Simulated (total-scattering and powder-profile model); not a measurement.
# Pair distribution function of CsPbCl₃

CsPbCl₃ (space group Pm3̄m, No. 221), with a = 5.605 Å. The reduced pair distribution function G(r) below was computed from this structure for X-rays, with data up to Q = 22 Å⁻¹.

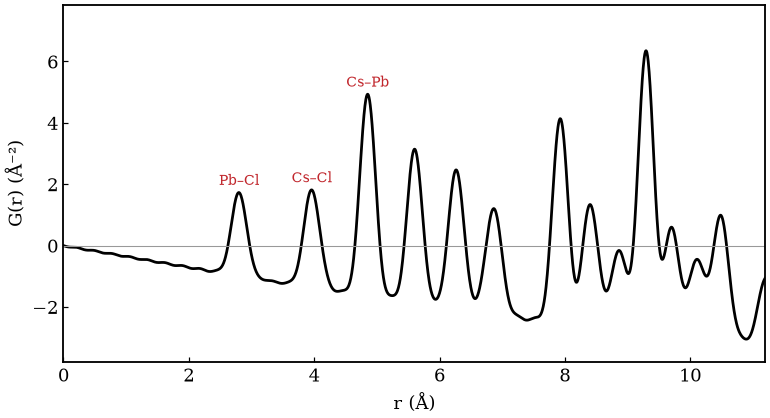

Pb–Cl pairs make the first peak, at 2.80 Å. In the structure Pb has six Cl neighbours at 2.80 Å. Next come Cl–Cl pairs at 3.96 Å and Cs–Cl pairs at 3.96 Å. Below the first distance there are no pairs, so G(r) falls along −4πρ₀r, here with ρ₀ = 0.028 atoms/Å³; the ripples on that line and between the peaks come from the cut at Q = 22 Å⁻¹. With X-rays a pair counts by the product of its electrons: Pb–Pb weighs 23 times as much as Cl–Cl.
